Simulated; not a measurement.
Nudged elastic band, with input and output: CH₉FSi₂

- system: CH₉FSi₂
- method: RKS PBE0-D4/def2-SVP

Figures and captions count atoms from 1; the log counts them from 0 in places.

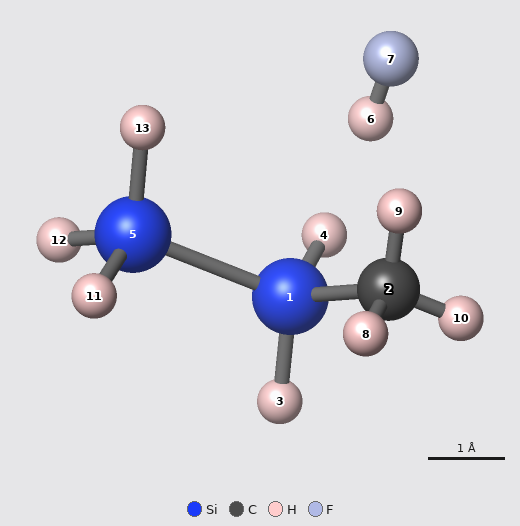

Figure 1. The starting structure (ball-and-stick view, seen at a tilt; atoms are numbered from 1 in the order of the input).

Summary:

| quantity | value |
| --- | --- |
| outcome | converged |
| barrier, forward | 1.496 eV |
| barrier, backward | 2.609 eV |
| dipole moment (one image of the band) | 2.33 D |
| hardware | 8 threads of Intel Xeon, 31 GiB of memory available, shared host |
| wall time | 1.8 min (CPU time 11 min) |
| peak memory | 0.64 GiB |

The input:
```yaml
crystal:
  periodic: [false, false, false]
  atoms:
    - {symbol: Si, position_ang: [-0.732076, -0.457429, 0.104444]}
    - {symbol: C, position_ang: [-0.579006, 0.973037, 1.301397]}
    - {symbol: H, position_ang: [-2.143193, -0.916516, -0.015960]}
    - {symbol: H, position_ang: [0.015328, -1.644205, 0.650681]}
    - {symbol: Si, position_ang: [0.142984, 0.024432, -2.011445]}
    - {symbol: H, position_ang: [1.568272, -1.281662, 1.250987]}
    - {symbol: F, position_ang: [2.377807, -0.901940, 1.500820]}
    - {symbol: H, position_ang: [-1.119804, 1.845153, 0.927414]}
    - {symbol: H, position_ang: [0.469153, 1.248034, 1.435616]}
    - {symbol: H, position_ang: [-0.991917, 0.707362, 2.276922]}
    - {symbol: H, position_ang: [-0.605940, 1.159029, -2.617402]}
    - {symbol: H, position_ang: [0.021979, -1.158660, -2.904580]}
    - {symbol: H, position_ang: [1.576411, 0.403463, -1.898897]}
basis:
  gaussian: {orbitals: def2-SVP}
hamiltonian: {xc: pbe0, dispersion: d4}
neb:
  images: 5
  climbing: true
  max_iterations: 40
  initial_path: idpp
  final_atoms:
    - {symbol: Si, position_ang: [0.046624, -1.745016, -0.279238]}
    - {symbol: C, position_ang: [-0.299280, 1.586996, 1.833527]}
    - {symbol: H, position_ang: [-1.256189, -1.562402, 0.411543]}
    - {symbol: H, position_ang: [0.139758, -3.146971, -0.765294]}
    - {symbol: Si, position_ang: [0.306366, -0.225556, -2.042874]}
    - {symbol: H, position_ang: [0.515550, 0.866177, 1.896088]}
    - {symbol: F, position_ang: [1.213827, -1.532298, 0.805785]}
    - {symbol: H, position_ang: [-0.138139, 2.248619, 0.982748]}
    - {symbol: H, position_ang: [-0.333439, 2.176527, 2.749443]}
    - {symbol: H, position_ang: [-1.244941, 1.058970, 1.709779]}
    - {symbol: H, position_ang: [0.218217, 1.176895, -1.560132]}
    - {symbol: H, position_ang: [-0.784619, -0.470134, -3.025898]}
    - {symbol: H, position_ang: [1.616264, -0.431707, -2.715479]}
```

Command:
```bash
dft run in.yaml --threads 8 --pin off --events-out ev --progress --plain --max-ram 19148MiB
```

Output:
```
Functional definition: PBE0
  name "PBE0"
  cite "Adamo & Barone, J. Chem. Phys. 110, 6158 (1999) doi:10.1063/1.478522"
  cite "Perdew, Burke & Ernzerhof, Phys. Rev. Lett. 77, 3865 (1996) doi:10.1103/PhysRevLett.77.3865"
  parent pbe
  parameter a = 0.25
  parameter kappa = 0.804
  parameter beta = 0.06672455060314922
  exchange = (1 - a)*pbe_x(kappa = kappa, mu = beta*pi^2/3) + a*exact_x
  correlation = pbe_c(beta = beta)
1147 factors; integrals over basis functions are off by at most 3.7e-4 eV
mean field evaluation 1: about -19632.2819 eV, gradient 4.8e1 eV
mean field evaluation 2: about -19630.3777 eV, gradient 5.5e1 eV
mean field evaluation 4: about -19637.0701 eV, gradient 9.1e-1 eV
mean field evaluation 8: about -19637.0771 eV, gradient 8.5e-3 eV
mean field -19637.07707695 eV, -721.6492720889 hartree, gradient 1.1e-5 eV, S^2 0.000000; 0 other end points of the search recorded, 0 dependent functions left out
the calculation of the forces begins
reference -19637.07710576 eV, -721.6492731476 hartree; 26, 26 occupied and 83, 83 virtual orbitals, 1147 factors
1144 factors; integrals over basis functions are off by at most 1.2e-3 eV
mean field evaluation 16: about -19632.1391 eV, gradient 5.4e1 eV
mean field -19638.20974257 eV, -721.6908967827 hartree, gradient 3.7e-5 eV, S^2 0.000000; 0 other end points of the search recorded, 0 dependent functions left out
[... from here on the field's lines of each further geometry are left out, up to the last ...]
WARN: NEB end point (image 0): max|allowed force component| = 3.000e-1 eV/Å (the criterion of neb.relax_end_points is 1.000e-2). That is over neb.f_tol: it is no minimum, so the barrier can be far off. Relax it first
WARN: NEB end point (image 6): max|allowed force component| = 5.737e-1 eV/Å (the criterion of neb.relax_end_points is 1.000e-2). That is over neb.f_tol: it is no minimum, so the barrier can be far off. Relax it first
NEB iter   1: max|band force component| = 6.529e0 eV/Å  barrier→ = 6.7384 eV  barrier← = 7.8510 eV  Δτ_max = 0.2000 Å  (173 SCF iters)
NEB iter   2: max|band force component| = 5.036e0 eV/Å  barrier→ = 5.1108 eV  barrier← = 6.2234 eV  Δτ_max = 0.2000 Å  (144 SCF iters)
NEB iter   3: max|band force component| = 9.299e0 eV/Å  barrier→ = 3.4056 eV  barrier← = 4.5182 eV  Δτ_max = 0.1013 Å  (138 SCF iters)
NEB iter   4: max|band force component| = 3.008e0 eV/Å  barrier→ = 2.8144 eV  barrier← = 3.9270 eV  Δτ_max = 0.2000 Å  (131 SCF iters)
NEB iter   5: max|band force component| = 5.548e0 eV/Å  barrier→ = 2.6218 eV  barrier← = 3.7344 eV  Δτ_max = 0.1003 Å  (132 SCF iters)
NEB iter   6: max|band force component| = 1.682e0 eV/Å  barrier→ = 2.2378 eV  barrier← = 3.3504 eV  Δτ_max = 0.2000 Å  (129 SCF iters)
NEB iter   7: max|band force component| = 7.820e-1 eV/Å  barrier→ = 2.0964 eV  barrier← = 3.2090 eV  Δτ_max = 0.2000 Å  (134 SCF iters)
NEB iter   8: max|band force component| = 1.926e0 eV/Å  barrier→ = 1.9069 eV  barrier← = 3.0195 eV  Δτ_max = 0.1012 Å  (127 SCF iters)
NEB iter   9: max|band force component| = 1.459e0 eV/Å  barrier→ = 1.7283 eV  barrier← = 2.8409 eV  Δτ_max = 0.1027 Å  (125 SCF iters)
NEB iter  10: max|band force component| = 8.150e-1 eV/Å  barrier→ = 1.4542 eV  barrier← = 2.5667 eV  Δτ_max = 0.1025 Å  (125 SCF iters)
NEB iter  11: max|band force component| = 5.747e-1 eV/Å  barrier→ = 1.1468 eV  barrier← = 2.2594 eV  Δτ_max = 0.0996 Å  (127 SCF iters)
NEB iter  12: max|band force component| = 6.984e-1 eV/Å  barrier→ = 0.8098 eV  barrier← = 1.9224 eV  Δτ_max = 0.0500 Å  (125 SCF iters)
NEB iter  13: max|band force component| = 7.441e-1 eV/Å  barrier→ = 0.7251 eV  barrier← = 1.8377 eV  CI = image 2  Δτ_max = 0.0505 Å  (127 SCF iters)
NEB iter  14: max|band force component| = 5.504e-1 eV/Å  barrier→ = 0.7423 eV  barrier← = 1.8549 eV  CI = image 2  Δτ_max = 0.1002 Å  (124 SCF iters)
NEB iter  15: max|band force component| = 9.694e-1 eV/Å  barrier→ = 0.7989 eV  barrier← = 1.9115 eV  CI = image 2  Δτ_max = 0.2000 Å  (125 SCF iters)
NEB iter  16: max|band force component| = 2.111e0 eV/Å  barrier→ = 1.0845 eV  barrier← = 2.1971 eV  CI = image 2  Δτ_max = 0.2000 Å  (130 SCF iters)
NEB iter  17: max|band force component| = 1.954e0 eV/Å  barrier→ = 1.2573 eV  barrier← = 2.3698 eV  CI = image 2  Δτ_max = 0.1991 Å  (124 SCF iters)
NEB iter  18: max|band force component| = 1.840e0 eV/Å  barrier→ = 1.5089 eV  barrier← = 2.6215 eV  CI = image 2  Δτ_max = 0.2000 Å  (127 SCF iters)
NEB iter  19: max|band force component| = 1.045e0 eV/Å  barrier→ = 1.6451 eV  barrier← = 2.7577 eV  CI = image 2  Δτ_max = 0.1987 Å  (129 SCF iters)
NEB iter  20: max|band force component| = 3.532e-1 eV/Å  barrier→ = 1.5637 eV  barrier← = 2.6763 eV  CI = image 2  Δτ_max = 0.1323 Å  (131 SCF iters)
NEB iter  21: max|band force component| = 2.735e-1 eV/Å  barrier→ = 1.5363 eV  barrier← = 2.6489 eV  CI = image 2  Δτ_max = 0.1186 Å  (124 SCF iters)
NEB iter  22: max|band force component| = 1.546e-1 eV/Å  barrier→ = 1.5168 eV  barrier← = 2.6294 eV  CI = image 2  Δτ_max = 0.1784 Å  (118 SCF iters)
NEB iter  23: max|band force component| = 1.168e-1 eV/Å  barrier→ = 1.5116 eV  barrier← = 2.6242 eV  CI = image 2  Δτ_max = 0.1169 Å  (128 SCF iters)
NEB iter  24: max|band force component| = 8.834e-2 eV/Å  barrier→ = 1.5066 eV  barrier← = 2.6192 eV  CI = image 2  Δτ_max = 0.1994 Å  (124 SCF iters)
NEB iter  25: max|band force component| = 1.215e-1 eV/Å  barrier→ = 1.5036 eV  barrier← = 2.6162 eV  CI = image 2  Δτ_max = 0.1005 Å  (124 SCF iters)
NEB iter  26: max|band force component| = 1.099e-1 eV/Å  barrier→ = 1.5014 eV  barrier← = 2.6140 eV  CI = image 2  Δτ_max = 0.0501 Å  (123 SCF iters)
NEB iter  27: max|band force component| = 1.459e-1 eV/Å  barrier→ = 1.4999 eV  barrier← = 2.6125 eV  CI = image 2  Δτ_max = 0.0250 Å  (124 SCF iters)
NEB iter  28: max|band force component| = 1.344e-1 eV/Å  barrier→ = 1.4990 eV  barrier← = 2.6116 eV  CI = image 2  Δτ_max = 0.0500 Å  (119 SCF iters)
NEB iter  29: max|band force component| = 9.021e-2 eV/Å  barrier→ = 1.4974 eV  barrier← = 2.6100 eV  CI = image 2  Δτ_max = 0.0995 Å  (122 SCF iters)
NEB iter  30: max|band force component| = 1.699e-1 eV/Å  barrier→ = 1.4965 eV  barrier← = 2.6091 eV  CI = image 2  Δτ_max = 0.0500 Å  (122 SCF iters)
NEB iter  31: max|band force component| = 1.095e-1 eV/Å  barrier→ = 1.4963 eV  barrier← = 2.6089 eV  CI = image 2  Δτ_max = 0.0500 Å  (113 SCF iters)
NEB iter  32: max|band force component| = 6.511e-2 eV/Å  barrier→ = 1.4962 eV  barrier← = 2.6088 eV  CI = image 2  Δτ_max = 0.0998 Å  (108 SCF iters)
NEB iter  33: max|band force component| = 1.179e-1 eV/Å  barrier→ = 1.4962 eV  barrier← = 2.6088 eV  CI = image 2  Δτ_max = 0.0491 Å  (103 SCF iters)
NEB iter  34: max|band force component| = 8.438e-2 eV/Å  barrier→ = 1.4962 eV  barrier← = 2.6088 eV  CI = image 2  Δτ_max = 0.0988 Å  (95 SCF iters)
NEB iter  35: max|band force component| = 6.020e-2 eV/Å  barrier→ = 1.4962 eV  barrier← = 2.6088 eV  CI = image 2  Δτ_max = 0.1395 Å  (95 SCF iters)
NEB iter  36: max|band force component| = 6.077e-2 eV/Å  barrier→ = 1.4962 eV  barrier← = 2.6088 eV  CI = image 2  Δτ_max = 0.0879 Å  (91 SCF iters)
NEB iter  37: max|band force component| = 7.166e-2 eV/Å  barrier→ = 1.4962 eV  barrier← = 2.6088 eV  CI = image 2  Δτ_max = 0.1586 Å  (89 SCF iters)
the calculation of the forces begins
reference -19635.55882326 eV, -721.5934772952 hartree; 26, 26 occupied and 83, 83 virtual orbitals, 1147 factors
these checks for a lower state are left out or cut short: stability, starts, cluster_reference, orbital_swaps, neighbouring_geometries, increment
1147 factors; integrals over basis functions are off by at most 7.9e-4 eV
mean field -19635.67086883 eV, -721.5975948937 hartree, gradient 2.2e-6 eV, S^2 0.000000; 0 other end points of the search recorded, 0 dependent functions left out
the calculation of the forces begins
reference -19635.67089815 eV, -721.5975959711 hartree; 26, 26 occupied and 83, 83 virtual orbitals, 1147 factors
NEB iter  38: max|band force component| = 4.501e-2 eV/Å  barrier→ = 1.4962 eV  barrier← = 2.6088 eV  CI = image 2  CI's point: of a kind that is not told: the force calls were inconclusive, a negative curvature could not be distinguished from the path's own, the only one lies far off the path, or fixed occupations may fill a level only in part  Δτ_max = 0.0000 Å  (1448 SCF iters)
```

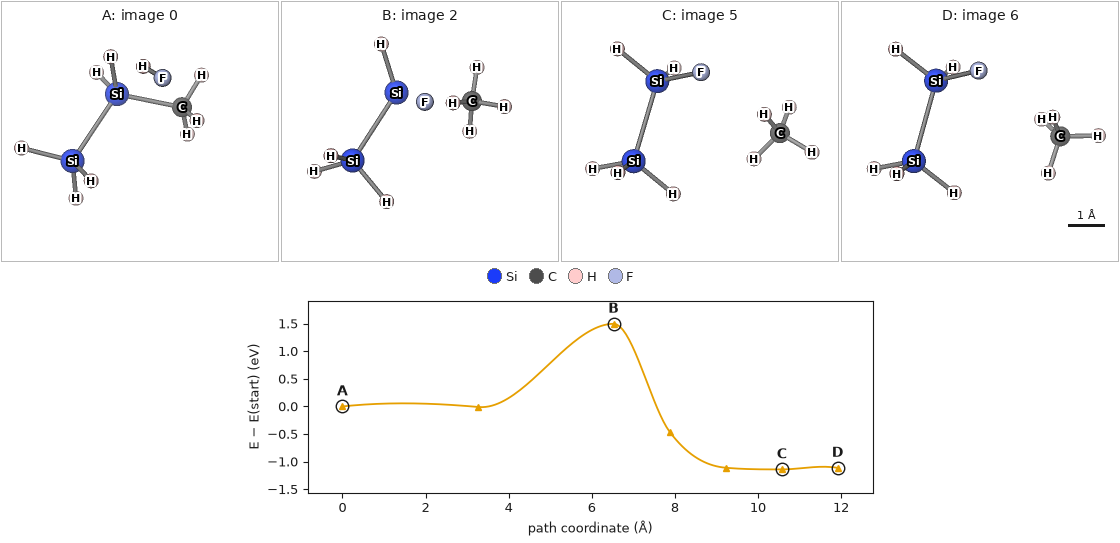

Figure 2. Images of the last band (counted from 0; ball-and-stick, seen at a tilt) above the energy along the path; the line is a cubic interpolation that uses the forces. The highest image is number 2, 1.496 eV above the start and 2.609 eV above the end (the climbing image); the end lies 1.113 eV below the start. The path is 11.92 Å long. The band converged in 38 iterations. The end points carry forces over 0.1 eV/Å, so they aren't fully relaxed minima and the barriers are approximate.

```
WARN: NEB end point (image 6): the path dips 0.027495 eV below it before the top, so the barrier from the dip is that much higher. The path crosses a lower well, or the end point is a saddle point, which neb.relax_end_points tests for
Total energy: -19635.78400446 eV, -721.6017525516 hartree
Atom 0 at    -0.152193    -0.810756     0.154342 Å, force    -0.002327    -0.000323    -0.000492 eV/Å
Atom 1 at    -0.637051     0.809335     1.491193 Å, force     0.000394    -0.000044     0.000201 eV/Å
Atom 2 at    -1.650531    -0.992081     0.062382 Å, force     0.000191     0.000110     0.000042 eV/Å
Atom 3 at     0.274859    -2.075014     0.814232 Å, force     0.000048    -0.000050     0.000067 eV/Å
Atom 4 at     0.534840    -0.260506    -2.011116 Å, force     0.000504    -0.000371     0.000048 eV/Å
Atom 5 at     0.582228     0.519690     1.155208 Å, force     0.000311    -0.000332    -0.000307 eV/Å
Atom 6 at     1.589626    -0.015554     0.665054 Å, force     0.000950     0.001151     0.000769 eV/Å
Atom 7 at    -1.305661     1.357668     0.816182 Å, force    -0.000055    -0.000090    -0.000018 eV/Å
Atom 8 at    -0.089300     1.569457     2.083217 Å, force     0.000271    -0.000200    -0.000198 eV/Å
Atom 9 at    -1.206633     0.207976     2.210936 Å, force    -0.000025    -0.000117    -0.000095 eV/Å
Atom 10 at     0.514927     1.233288    -2.115796 Å, force    -0.000186     0.000199    -0.000057 eV/Å
Atom 11 at    -0.381587    -0.809524    -3.059297 Å, force     0.000045    -0.000115    -0.000033 eV/Å
Atom 12 at     1.926476    -0.733881    -2.266540 Å, force    -0.000120     0.000183     0.000075 eV/Å
Dipole moment:    -0.335800     0.219599     0.271847 e Å
```

The last band as extended XYZ (Å, eV, eV/Å):
```
13
Properties=species:S:1:pos:R:3:forces:R:3 image=0 energy=-19637.28016
Si   -0.7321   -0.4574    0.1044    0.0825  -0.0607  -0.0023
C    -0.5790    0.9730    1.3014    0.0042  -0.0715  -0.1255
H    -2.1432   -0.9165   -0.0160   -0.1328  -0.0316  -0.0306
H     0.0153   -1.6442    0.6507    0.0523  -0.0714   0.0230
Si    0.1430    0.0244   -2.0114   -0.0307  -0.0110   0.0815
H     1.5683   -1.2817    1.2510    0.0866  -0.0173   0.0445
F     2.3778   -0.9019    1.5008   -0.1639   0.0516  -0.0838
H    -1.1198    1.8452    0.9274   -0.1449   0.2341  -0.0976
H     0.4692    1.2480    1.4356    0.3000   0.0234   0.0469
H    -0.9919    0.7074    2.2769   -0.1132  -0.0749   0.2600
H    -0.6059    1.1590   -2.6174   -0.0738   0.1143  -0.0551
H     0.0220   -1.1587   -2.9046   -0.0113  -0.1191  -0.0843
H     1.5764    0.4035   -1.8989    0.1449   0.0339   0.0231
13
Properties=species:S:1:pos:R:3:forces:R:3 image=1 energy=-19637.29045
Si   -0.7027   -0.6555    0.2985    0.0394  -0.0019   0.0061
C    -1.1389    0.9611    1.1596    0.0172  -0.0102  -0.0087
H    -1.9241   -1.4788    0.0181    0.0161   0.0334  -0.0025
H     0.1823   -1.5027    1.1651   -0.0297  -0.0232   0.0150
Si    0.4125   -0.1160   -1.7011   -0.0249  -0.0130  -0.0014
H     2.4015   -1.0541    0.8010   -0.0654   0.0582  -0.0080
F     2.4944   -0.1364    0.7507   -0.0176   0.0271  -0.0277
H    -1.8343    1.5477    0.5385    0.0249  -0.0070   0.0029
H    -0.2153    1.5462    1.2868   -0.0179   0.0231   0.0495
H    -1.6033    0.8113    2.1456    0.0113  -0.0398   0.0029
H     0.8598    1.3084   -1.6292    0.0360  -0.0070   0.0016
H    -0.5262   -0.2430   -2.8600   -0.0011   0.0034  -0.0248
H     1.5942   -0.9880   -1.9736    0.0116  -0.0430  -0.0049
13
Properties=species:S:1:pos:R:3:forces:R:3 image=2 energy=-19635.78397
Si   -0.1522   -0.8108    0.1543   -0.0023  -0.0003  -0.0005
C    -0.6371    0.8093    1.4912    0.0004   0.0000   0.0002
H    -1.6505   -0.9921    0.0624    0.0002   0.0001   0.0000
H     0.2749   -2.0750    0.8142    0.0000  -0.0001   0.0001
Si    0.5348   -0.2605   -2.0111    0.0005  -0.0004   0.0000
H     0.5822    0.5197    1.1552    0.0003  -0.0003  -0.0003
F     1.5896   -0.0156    0.6651    0.0009   0.0012   0.0008
H    -1.3057    1.3577    0.8162   -0.0001  -0.0001   0.0000
H    -0.0893    1.5695    2.0832    0.0003  -0.0002  -0.0002
H    -1.2066    0.2080    2.2109    0.0000  -0.0001  -0.0001
H     0.5149    1.2333   -2.1158   -0.0002   0.0002  -0.0001
H    -0.3816   -0.8095   -3.0593    0.0000  -0.0001   0.0000
H     1.9265   -0.7339   -2.2665   -0.0001   0.0002   0.0001
13
Properties=species:S:1:pos:R:3:forces:R:3 image=3 energy=-19637.74144
Si    0.2003   -1.1396   -0.0005    0.2525  -0.2718  -0.1523
C    -0.7429    1.1660    1.6743   -0.0468   0.2823   0.1769
H    -1.2480   -0.9010    0.3083    0.2855   0.1465   0.1783
H     0.4580   -2.4921    0.5384    0.0611  -0.3846  -0.2884
Si    0.6091   -0.4064   -2.1589    0.0427  -0.0878  -0.1322
H     0.2283    0.8484    1.2869   -0.2636   0.2134   0.1229
F     1.4653   -0.2959    0.6776   -0.0958  -0.3218   0.0077
H    -1.4141    1.4494    0.8533   -0.0263   0.1134   0.0734
H    -0.5120    2.0214    2.3104   -0.2699   0.3201   0.2353
H    -1.2032    0.3611    2.2642    0.0195   0.1182   0.0544
H     0.4361    1.0828   -2.1229   -0.0172  -0.0842   0.0274
H    -0.3128   -0.9808   -3.1773    0.0077  -0.0375  -0.1217
H     2.0358   -0.7133   -2.4539    0.0504  -0.0062  -0.1818
13
Properties=species:S:1:pos:R:3:forces:R:3 image=4 energy=-19638.39008
Si    0.3606   -1.4188   -0.0522    0.0105  -0.0196  -0.0052
C    -0.8633    1.5065    1.7461   -0.0054   0.0200   0.0078
H    -1.0227   -1.1935    0.4586    0.0147  -0.0195   0.0099
H     0.6522   -2.8809   -0.0169    0.0120  -0.0270  -0.0422
Si    0.6751   -0.4856   -2.1770    0.0018  -0.0015  -0.0028
H     0.1569    1.1652    1.5325   -0.0031   0.0189   0.0177
F     1.4261   -0.6898    0.9542   -0.0023  -0.0288   0.0163
H    -1.4117    1.6615    0.8067    0.0020   0.0140   0.0008
H    -0.8248    2.4489    2.3074   -0.0177   0.0253   0.0038
H    -1.3790    0.7437    2.3452   -0.0090   0.0226   0.0075
H     0.4110    0.9845   -2.1308   -0.0034  -0.0034   0.0009
H    -0.2627   -1.1229   -3.1525   -0.0004  -0.0038   0.0002
H     2.0823   -0.7186   -2.6214    0.0003   0.0028  -0.0146
13
Properties=species:S:1:pos:R:3:forces:R:3 image=5 energy=-19638.42025
Si    0.4488   -1.6501    0.0366    0.0003  -0.0003  -0.0004
C    -0.8781    1.6652    1.5112   -0.0008  -0.0009  -0.0008
H    -0.9504   -1.7015    0.5535   -0.0003   0.0006   0.0000
H     0.9530   -3.0436   -0.1466   -0.0004   0.0004   0.0003
Si    0.6151   -0.4372   -1.9625    0.0000   0.0001  -0.0003
H     0.0246    1.0471    1.6007    0.0002   0.0003   0.0003
F     1.3854   -0.9330    1.1702    0.0000   0.0005   0.0000
H    -1.2200    1.6772    0.4672   -0.0010  -0.0002   0.0003
H    -0.6525    2.6918    1.8292    0.0009   0.0000   0.0000
H    -1.6708    1.2517    2.1490    0.0003  -0.0002   0.0010
H     0.1161    0.9594   -1.7886    0.0004   0.0000  -0.0004
H    -0.2095   -1.1267   -3.0036    0.0003   0.0000   0.0000
H     2.0384   -0.4001   -2.4163    0.0002  -0.0003   0.0000
13
Properties=species:S:1:pos:R:3:forces:R:3 image=6 energy=-19638.39275
Si    0.6141   -1.6245    0.3303   -0.4108  -0.4043  -0.5188
C    -1.0939    1.8509    1.1607    0.0199  -0.0054   0.0100
H    -0.7891   -1.7046    0.8124   -0.1418  -0.0203   0.0164
H     1.2085   -2.9870    0.3546    0.0459  -0.1232  -0.0342
Si    0.7353   -0.6934   -1.8156    0.0000  -0.0406   0.1035
H    -0.1285    1.5036    1.5277    0.2653  -0.1269   0.0835
F     1.4414   -0.7189    1.3697    0.4791   0.5737   0.5725
H    -0.9807    2.2486    0.1524    0.0301   0.1100  -0.2756
H    -1.4720    2.6334    1.8183   -0.1026   0.2096   0.1756
H    -1.7996    1.0201    1.1470   -0.1902  -0.2240  -0.0064
H     0.1460    0.6703   -1.8429   -0.0568   0.1311   0.0049
H    -0.0302   -1.5717   -2.7426   -0.0738  -0.0860  -0.0922
H     2.1487   -0.6266   -2.2722    0.1355   0.0062  -0.0392
```

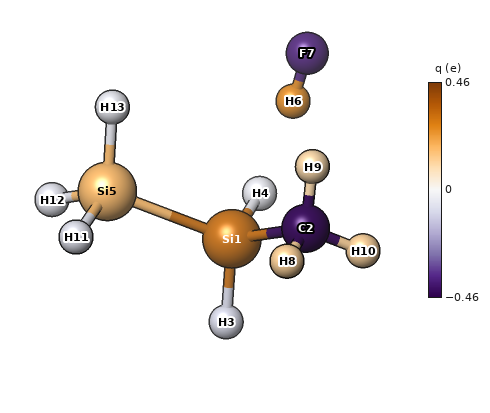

Figure 3. Mulliken charges, as the colour of each atom (ball-and-stick view, seen at a tilt; atoms are numbered from 1 in the order of the input; Mulliken charges depend strongly on the basis). By element: Si +0.18 to +0.32, C −0.44, H −0.09 to +0.27 and F −0.39 e.
